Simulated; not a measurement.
# Phonons of RbBr

RbBr, cubic, space group Fm3̄m (No. 225), a = 7.017 Å. Frequencies computed with PBE from force constants that density-functional perturbation theory gave on 4 × 4 × 4 wavevectors (a plane-wave cutoff of 420 eV and 8 × 8 × 8 k-points), at the computed lattice constants. The density of states is smoothed a little.

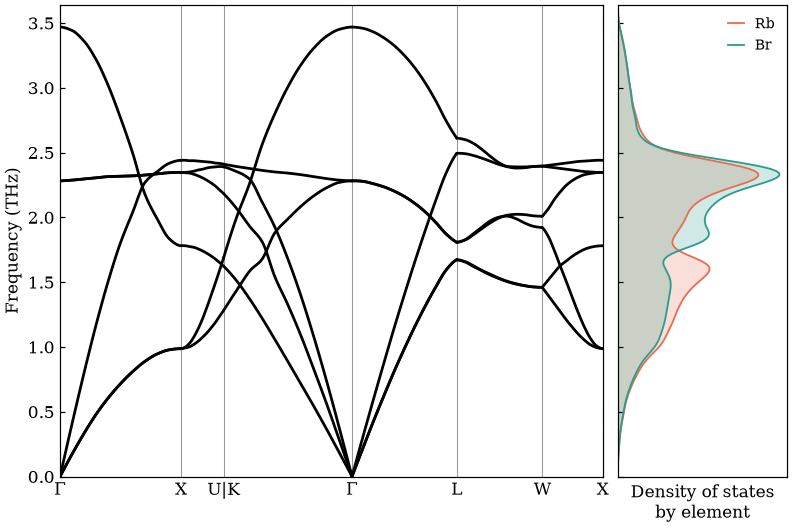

With two atoms in the primitive cell there are six branches, three of them acoustic. Half of the modes lie below 1.98 THz, and the density of states is highest near 2.31 THz. The zero-point energy comes to 11.8 meV per atom. The LO–TO splitting is included. It puts the highest mode at Γ, approached from X, at 3.47 THz; without it all modes there would lie at 2.28 THz or below.

| point | frequencies (THz) |
| --- | --- |
| Γ | 0.00 (3×), 2.28 (2×), 3.47 |
| X | 0.99 (2×), 1.78, 2.35 (2×), 2.44 |
| U, K | 1.28, 1.62, 1.69, 2.18, 2.39, 2.41 |
| L | 1.67 (2×), 1.81 (2×), 2.49, 2.61 |
| W | 1.46 (2×), 1.92, 2.01, 2.40 (2×) |

Run time: 81 s on 4 threads of Arm Neoverse V2, shared host (DFPT phonons, PBE, RbBr, 2 atoms, k-mesh 8×8×8, cutoff 420 eV, q-mesh 4×4×4).
